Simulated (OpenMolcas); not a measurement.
# Run report: V²⁺, multiconfigurational calculation

System: V²⁺, among 5 point charges of −2.6 e at 1.91 Å, trigonal bipyramid (D3h), axial distortion 0.86, whose field is part of the energies.
Method: state-averaged CASSCF, active space 3 electrons in the shell 3d, basis ANO-RCC-VDZP, DKH2 scalar Hamiltonian, spin-orbit coupling by RASSI with atomic mean-field integrals (OpenMolcas).

### The program's output (extracts)
```
--- SEWARD ---
Basis set label: V.ANO-RCC...5S4P2D1F.

      Electronic valence basis set:
      ------------------
      Associated Effective Charge  23.000000 au
      Associated Actual Charge     23.000000 au
      Nuclear Model: Point charge

      Shell  nPrim  nBasis  Cartesian Spherical Contaminant
         s      21       5        X
         p      15       4        X
         d      10       2                 X
         f       6       1                 X
                  Relativistic Douglas-Kroll-Hess integrals:
                    - DKH order of Hamiltonian: 2
                    - DKH order of Properties : 0
                  Atomic mean-field integrals
--- RASSCF ---
Wave function specifications:
      -----------------------------

      Number of closed shell electrons          18
      Number of electrons in active shells       3
      Max number of holes in RAS1 space          0
      Max nr of electrons in RAS3 space          0
      Number of inactive orbitals                9
      Number of active orbitals                  5
      Number of secondary orbitals              20
      Spin quantum number                      1.5
      State symmetry                             1
Orbital specifications:
      -----------------------

      Symmetry species                           1
                                                 a
      Frozen orbitals                            0
      Inactive orbitals                          9
      Active orbitals                            5
      RAS1 orbitals                              0
      RAS2 orbitals                              5
      RAS3 orbitals                              0
      Secondary orbitals                        20
      Deleted orbitals                           0
      Number of basis functions                 34
      Number of CSFs                            10
      Number of root(s) required                10
      Iter CI   SX   CI       RASSCF       Energy    max ROT     max BLB   max BLB  Level Ln srch  Step   QN
          iter iter root      energy       change     param      element    value   shift minimum  type update
 Nr of preliminary CI iterations:   1
        1   1    7    0  -955.09327294    0.00E+00  -2.03E-01*   9  22 1 -1.87E-01*  0.19   0.00    SX    NO
        2   1    7    0  -955.13006644   -3.68E-02* -7.40E-02    8  21 1  5.67E-02*  0.23   0.00    SX    NO
        3   1    7    0  -955.13517266   -5.11E-03*  2.95E-02    9  22 1 -4.18E-02*  0.17   0.00    SX    NO
        4   1    7    0  -955.13606443   -8.92E-04* -1.97E-02    8  21 1  1.88E-02*  0.19   0.00    SX    NO
        5   1    7    0  -955.13633291   -2.68E-04* -5.99E-03    9  22 1 -1.34E-02*  0.17   0.64    QN   YES
        6   1    5    0  -955.13647403   -1.41E-04*  9.62E-04    9  22 1 -9.88E-04*  0.18   1.04    QN   YES
        7   1    5    0  -955.13647580   -1.77E-06*  4.25E-04    9  22 1 -1.56E-04*  0.17   1.44    LS   YES
        8   1    5    0  -955.13647599   -1.85E-07*  2.04E-04    9  22 1  2.11E-04*  0.17   1.00    QN   YES
        9   1    4    0  -955.13647604   -5.41E-08*  2.09E-05    9  22 1  2.75E-05   0.17   1.10    QN   YES
       10   1    3    0  -955.13647604   -6.39E-10   2.35E-06    9  19 1 -2.81E-06   0.17   1.05    QN   YES
      Convergence after 10 iterations
       11   1    3    0  -955.13647604   -8.87E-12   2.35E-06    9  19 1 -5.40E-07   0.17   1.05    QN   YES
      Natural orbitals and occupation numbers for root  1
      sym 1:   1.000000   1.000000  -0.000000   1.000000  -0.000000
      Natural orbitals and occupation numbers for root  2
      sym 1:   0.000000   1.000000   0.000000   1.000000   1.000000
      Natural orbitals and occupation numbers for root  3
      sym 1:   0.973749   0.026251   0.026251   0.973749   1.000000
::    RASSCF root number  1 Total energy:   -955.21012851
::    RASSCF root number  2 Total energy:   -955.21012848
::    RASSCF root number  3 Total energy:   -955.20523333
::    RASSCF root number  4 Total energy:   -955.20523333
::    RASSCF root number  5 Total energy:   -955.11960139
::    RASSCF root number  6 Total energy:   -955.10863675
::    RASSCF root number  7 Total energy:   -955.10863675
::    RASSCF root number  8 Total energy:   -955.08008813
::    RASSCF root number  9 Total energy:   -955.08008812
::    RASSCF root number 10 Total energy:   -955.03698566
--- RASSCF ---
Wave function specifications:
      -----------------------------

      Number of closed shell electrons          18
      Number of electrons in active shells       3
      Max number of holes in RAS1 space          0
      Max nr of electrons in RAS3 space          0
      Number of inactive orbitals                9
      Number of active orbitals                  5
      Number of secondary orbitals              20
      Spin quantum number                      0.5
      State symmetry                             1
Orbital specifications:
      -----------------------

      Symmetry species                           1
                                                 a
      Frozen orbitals                            0
      Inactive orbitals                          9
      Active orbitals                            5
      RAS1 orbitals                              0
      RAS2 orbitals                              5
      RAS3 orbitals                              0
      Secondary orbitals                        20
      Deleted orbitals                           0
      Number of basis functions                 34
      Number of CSFs                            40
      Number of root(s) required                40
      Iter CI   SX   CI       RASSCF       Energy    max ROT     max BLB   max BLB  Level Ln srch  Step   QN
          iter iter root      energy       change     param      element    value   shift minimum  type update
 Nr of preliminary CI iterations:   1
        1   1    4    0  -955.04915261    0.00E+00  -3.25E-02   10  23 1 -1.07E-02*  0.11   0.00    SX    NO
        2   1    7    0  -955.04998804   -8.35E-04* -1.70E-02    7  21 1 -2.38E-02*  0.09   0.00    SX    NO
        3   1    7    0  -955.05014296   -1.55E-04*  1.50E-02    9  22 1  1.40E-02*  0.11   0.00    SX    NO
        4   1    7    0  -955.05022957   -8.66E-05*  1.17E-02    8  20 1 -1.25E-02*  0.09   0.00    SX    NO
        5   1    7    0  -955.05028313   -5.36E-05* -5.12E-03    8  20 1  9.86E-03*  0.10   0.55    LS   YES
        6   1    5    0  -955.05038670   -1.04E-04* -1.86E-04   13  26 1 -8.58E-05   0.10   1.02    QN   YES
        7   1    4    0  -955.05038678   -8.28E-08* -2.45E-05    7  21 1 -3.80E-05   0.10   1.09    QN   YES
        8   1    3    0  -955.05038678   -2.03E-09  -2.52E-06    8  20 1 -8.17E-06   0.10   1.14    QN   YES
      Convergence after  8 iterations
        9   1    3    0  -955.05038678   -5.18E-11  -2.52E-06    8  17 1  2.48E-07   0.10   1.14    QN   YES
      Natural orbitals and occupation numbers for root  1
      sym 1:   1.000003   0.000000   0.500000   0.500000   0.999997
      Natural orbitals and occupation numbers for root  2
      sym 1:   1.000003   0.000000   0.500000   0.500000   0.999997
      Natural orbitals and occupation numbers for root  3
      sym 1:   1.192444   0.009512   0.797598   0.797598   0.202848
::    RASSCF root number  1 Total energy:   -955.15588908
::    RASSCF root number  2 Total energy:   -955.15588908
::    RASSCF root number  3 Total energy:   -955.14954351
::    RASSCF root number  4 Total energy:   -955.14954348
::    RASSCF root number  5 Total energy:   -955.14926137
::    RASSCF root number  6 Total energy:   -955.14926137
::    RASSCF root number  7 Total energy:   -955.14444674
::    RASSCF root number  8 Total energy:   -955.14444674
::    RASSCF root number  9 Total energy:   -955.14315771
::    RASSCF root number 10 Total energy:   -955.14315771
::    RASSCF root number 11 Total energy:   -955.14078450
::    RASSCF root number 12 Total energy:   -955.14078450
::    RASSCF root number 13 Total energy:   -955.13723829
::    RASSCF root number 14 Total energy:   -955.13034320
::    RASSCF root number 15 Total energy:   -955.12908482
::    RASSCF root number 16 Total energy:   -955.12908481
::    RASSCF root number 17 Total energy:   -955.06889784
::    RASSCF root number 18 Total energy:   -955.06889784
::    RASSCF root number 19 Total energy:   -955.06259210
::    RASSCF root number 20 Total energy:   -955.06259208
::    RASSCF root number 21 Total energy:   -955.05405659
::    RASSCF root number 22 Total energy:   -955.05405659
::    RASSCF root number 23 Total energy:   -955.04633474
::    RASSCF root number 24 Total energy:   -955.03799344
::    RASSCF root number 25 Total energy:   -955.03799344
::    RASSCF root number 26 Total energy:   -955.03491820
::    RASSCF root number 27 Total energy:   -955.03491819
::    RASSCF root number 28 Total energy:   -955.02845760
::    RASSCF root number 29 Total energy:   -955.00474846
::    RASSCF root number 30 Total energy:   -955.00474846
--- RASSI ---
SPIN-FREE ENERGIES:
  (Shifted by EMIN (a.u.) =       -955.2101285109)

 SF State       Relative EMIN(au)   Rel lowest level(eV)    D:o, cm**(-1)      L_eff

     1             0.0000000000        0.0000000000              0.0000         2.9
     2             0.0000000295        0.0000008038              0.0065         2.9
     3             0.0048951828        0.1332047101           1074.3684         2.3
     4             0.0048951847        0.1332047608           1074.3689         2.3
    11             0.0542394345        1.4759302020          11904.1799         5.0
    12             0.0542394345        1.4759302020          11904.1799         5.0
    13             0.0605849992        1.6486018152          13296.8704         4.0
    14             0.0605850350        1.6486027886          13296.8782         4.0
    15             0.0608671424        1.6562793228          13358.7937         4.3
    16             0.0608671424        1.6562793228          13358.7937         4.3
    17             0.0656817674        1.7872919430          14415.4817         2.2
    18             0.0656817674        1.7872919430          14415.4817         2.2
    19             0.0669707984        1.8223682621          14698.3913         4.0
    20             0.0669707984        1.8223682621          14698.3913         4.0
    21             0.0693440154        1.8869467869          15219.2522         3.8
    22             0.0693440154        1.8869467869          15219.2522         3.8
    23             0.0728902256        1.9834440812          15997.5554         3.2
    24             0.0797853117        2.1710689339          17510.8519         2.8
    25             0.0810436937        2.2053112509          17787.0348         3.1
    26             0.0810436968        2.2053113366          17787.0355         3.1
     5             0.0905271197        2.4633684204          19868.4062         2.9
     6             0.1014917631        2.7617315663          22274.8673         3.0
     7             0.1014917631        2.7617315663          22274.8673         3.0
     8             0.1300403842        3.5385791223          28540.5654         1.9
     9             0.1300403882        3.5385792320          28540.5663         1.9
    27             0.1412306733        3.8430824003          30996.5500         2.5
    28             0.1412306733        3.8430824003          30996.5500         2.5
    29             0.1475364143        4.0146703561          32380.5002         3.1
    30             0.1475364306        4.0146707981          32380.5037         3.1
    31             0.1560719254        4.2469334435          34253.8283         4.6
    32             0.1560719254        4.2469334435          34253.8283         4.6
    33             0.1637937736        4.4570556371          35948.5781         2.8
    34             0.1721350710        4.6840339030          37779.2812         4.5
    35             0.1721350710        4.6840339030          37779.2812         4.5
    10             0.1731428542        4.7114570804          38000.4641         1.1
    36             0.1752103146        4.7677155438          38454.2192         3.5
    37             0.1752103189        4.7677156606          38454.2201         3.5
    38             0.1816709131        4.9435173873          39872.1567         3.6
    39             0.2053800482        5.5886758187          45075.7104         3.0
    40             0.2053800503        5.5886758750          45075.7108         3.0
Eigenvalues of complex Hamiltonian:
   -----------------------------------
  (Shifted by EMIN (a.u.) =       -955.2101285109)

 SO State       Relative EMIN(au)   Rel lowest level(eV)    D:o, cm**(-1)     J-value

     1            -0.0007762906        0.0000000000              0.0000         2.4
     2            -0.0007762906        0.0000000000              0.0000         2.4
     3            -0.0003190543        0.0124420322            100.3518         2.7
     4            -0.0003190543        0.0124420322            100.3518         2.7
     5             0.0001739716        0.0258579505            208.5584         2.7
     6             0.0001739716        0.0258579505            208.5584         2.7
     7             0.0007052294        0.0403142140            325.1561         2.5
     8             0.0007052294        0.0403142140            325.1561         2.5
     9             0.0045795076        0.1457386931           1175.4618         2.4
    10             0.0045795076        0.1457386931           1175.4618         2.4
    11             0.0048099814        0.1520102048           1226.0450         2.8
    12             0.0048099814        0.1520102048           1226.0450         2.8
    13             0.0050294299        0.1579817035           1274.2084         2.9
    14             0.0050294299        0.1579817035           1274.2084         2.9
    15             0.0052354776        0.1635885469           1319.4306         2.6
    16             0.0052354776        0.1635885469           1319.4306         2.6
    17             0.0538821639        1.4873323177          11996.1442         1.9
    18             0.0538821639        1.4873323177          11996.1442         1.9
    19             0.0545238752        1.5047941708          12136.9835         1.8
    20             0.0545238752        1.5047941708          12136.9835         1.8
    21             0.0601789424        1.6586763893          13378.1273         2.2
    22             0.0601789424        1.6586763893          13378.1273         2.2
    23             0.0602324233        1.6601316795          13389.8650         3.5
    24             0.0602324233        1.6601316795          13389.8650         3.5
    25             0.0608594138        1.6771929580          13527.4735         3.5
    26             0.0608594138        1.6771929580          13527.4735         3.5
    27             0.0615843990        1.6969208102          13686.5894         2.1
    28             0.0615843990        1.6969208102          13686.5894         2.1
    29             0.0649159780        1.7875776933          14417.7864         2.0
    30             0.0649159780        1.7875776933          14417.7864         2.0
    31             0.0663313340        1.8260914921          14728.4212         2.4
    32             0.0663313340        1.8260914921          14728.4212         2.4
    33             0.0667072828        1.8363215811          14810.9324         2.9
    34             0.0667072828        1.8363215811          14810.9324         2.9
    35             0.0672831848        1.8519926725          14937.3283         3.0
    36             0.0672831848        1.8519926725          14937.3283         3.0
    37             0.0690104488        1.8989939194          15316.4189         3.6
    38             0.0690104488        1.8989939194          15316.4189         3.6
    39             0.0696941013        1.9175970537          15466.4633         3.8
    40             0.0696941013        1.9175970537          15466.4633         3.8
    41             0.0728882231        2.0045135361          16167.4920         3.4
Weights of the five most important spin-orbit-free states for each spin-orbit state.

 SO State  Total energy (au)           Spin-free states, spin, and weights
 -------------------------------------------------------------------------------------------------------
    1        -0.000776       1 1.5  0.4959    2 1.5  0.4959    3 1.5  0.0040    4 1.5  0.0040   22 0.5  0.0000
    2        -0.000776       1 1.5  0.4959    2 1.5  0.4959    3 1.5  0.0040    4 1.5  0.0040   22 0.5  0.0000
    3        -0.000319       1 1.5  0.4942    2 1.5  0.4941    3 1.5  0.0057    4 1.5  0.0057   14 0.5  0.0000
    4        -0.000319       1 1.5  0.4942    2 1.5  0.4941    3 1.5  0.0057    4 1.5  0.0057   14 0.5  0.0000
    5         0.000174       2 1.5  0.4953    1 1.5  0.4952    3 1.5  0.0046    4 1.5  0.0046   13 0.5  0.0000
    6         0.000174       2 1.5  0.4953    1 1.5  0.4952    3 1.5  0.0046    4 1.5  0.0046   13 0.5  0.0000
    7         0.000705       2 1.5  0.4999    1 1.5  0.4999   20 0.5  0.0001   19 0.5  0.0001    6 1.5  0.0000
    8         0.000705       2 1.5  0.4999    1 1.5  0.4999   20 0.5  0.0001   19 0.5  0.0001    6 1.5  0.0000
    9         0.004580       3 1.5  0.4999    4 1.5  0.4999   23 0.5  0.0001    5 1.5  0.0001   24 0.5  0.0000
   10         0.004580       3 1.5  0.4999    4 1.5  0.4999   23 0.5  0.0001    5 1.5  0.0001   24 0.5  0.0000
   11         0.004810       3 1.5  0.4958    4 1.5  0.4958    2 1.5  0.0040    1 1.5  0.0040   17 0.5  0.0002
   12         0.004810       3 1.5  0.4958    4 1.5  0.4958    2 1.5  0.0040    1 1.5  0.0040   17 0.5  0.0002
```

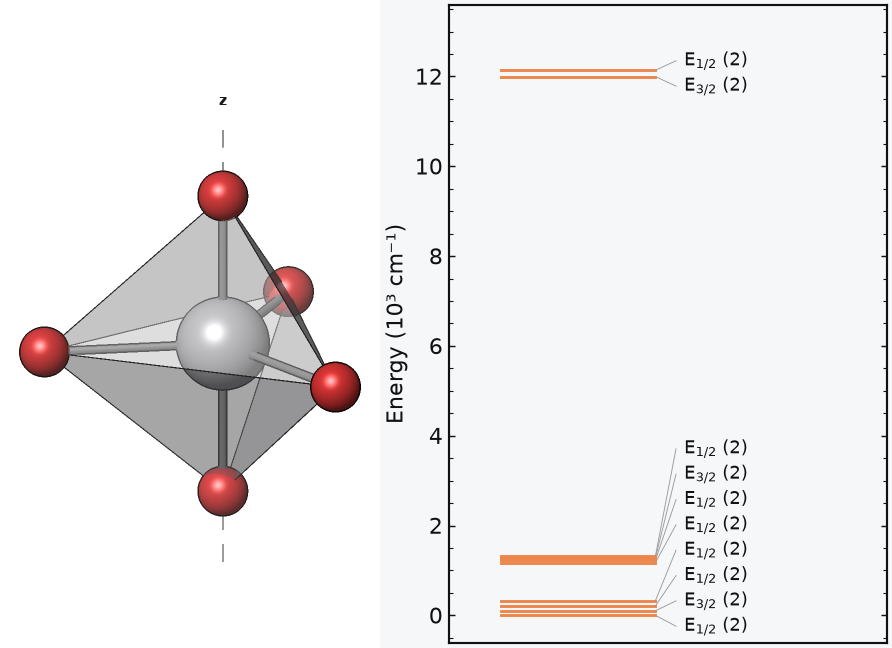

**Figure 1.** V²⁺ (3d³) among 5 point charges of −2.6 e at 1.91 Å, arranged as: trigonal bipyramid (D3h), axial distortion 0.86, with its levels. Labels give the representation in O, Td, D4 or D3 as the site allows (double group for half-integer spin) where it could be assigned and, in brackets, the degeneracy; spin-free states, where drawn, share the zero of the spin-orbit levels. The ground level is E₁/₂, a Kramers doublet, 100 % from states of spin multiplicity 4. Its principal g values are 0.00, 0.00 and 1.99, easy-axis. The next level lies at 100 cm⁻¹ (E₃/₂).

### The input
```
&GATEWAY
Coord
1

V 0.0 0.0 0.0
Basis=ANO-RCC-VDZP
Group=NoSym
NoMove
AngMom=0.0 0.0 0.0
AMFI
XField
5 Angstrom 0
1.910000 0.000000 0.000000 -2.600000
-0.955000 1.654109 0.000000 -2.600000
-0.955000 -1.654109 0.000000 -2.600000
0.000000 0.000000 1.642600 -2.600000
0.000000 0.000000 -1.642600 -2.600000
&SEWARD
&RASSCF
FileOrb=start.orb
Symmetry=1
Spin=4
nActEl=3 0 0
Inactive=9
Ras2=5
CIRoot=10 10 1
SDav=10
CIMx=300
Iter=120 100
PrWF=0.3
OrbListing=Nothing
MaxOrb=0
SupSym
1
10 10 11 12 13 14 23 24 25 26 27
>>> COPY $Project.JobIph JOB001
&RASSCF
FileOrb=start.orb
Symmetry=1
Spin=2
nActEl=3 0 0
Inactive=9
Ras2=5
CIRoot=40 40 1
SDav=40
CIMx=300
Iter=120 100
PrWF=0.3
OrbListing=Nothing
MaxOrb=0
SupSym
1
10 10 11 12 13 14 23 24 25 26 27
>>> COPY $Project.JobIph JOB002
&RASSI
NrOfJobIphs=2 10 40
1 2 3 4 5 6 7 8 9 10
1 2 3 4 5 6 7 8 9 10 11 12 13 14 15 16 17 18 19 20 21 22 23 24 25 26 27
28 29 30 31 32 33 34 35 36 37 38 39 40
IphNames
JOB001
JOB002
EJob
SpinOrbit
DIPRint=1.0
SOCoupling=1000.0
Subsets=2
Property=9
'ANGMOM' 1 'ANGMOM' 2 'ANGMOM' 3 'MLTPL  1' 1 'MLTPL  1' 2 'MLTPL  1' 3
'AMFI' 1 'AMFI' 2 'AMFI' 3
SOProperty=3
'ANGMOM' 1 'ANGMOM' 2 'ANGMOM' 3
```

The file start.orb holds starting orbitals from an earlier step. A driver script formed the levels outside the program, from RASSI's spin-orbit matrix and the active-space energies, averaged over the components of each term or state.

Launched with:
```bash
OMP_NUM_THREADS=1 MOLCAS_MEM=1689 MOLCAS_PROJECT=a pymolcas a.inp > a.log  # once for each step of the input, in one work folder
```

### Results in brief

| quantity | value |
| --- | --- |
| outcome | converged |
| energy of the lowest spin-free term | −955.21013 hartree |
| energy of the lowest spin-orbit level | −955.21090 hartree |
| largest spread among components of a term | 0.0 cm⁻¹ |
| hardware | 1 CPU thread, shared host |
| wall time | 9.1 s |

### Remarks

Without dynamic correlation the splittings between terms come out too large, often by 20 to 50 %. Limits: point charges lack covalency, field too small at true ligand charges.
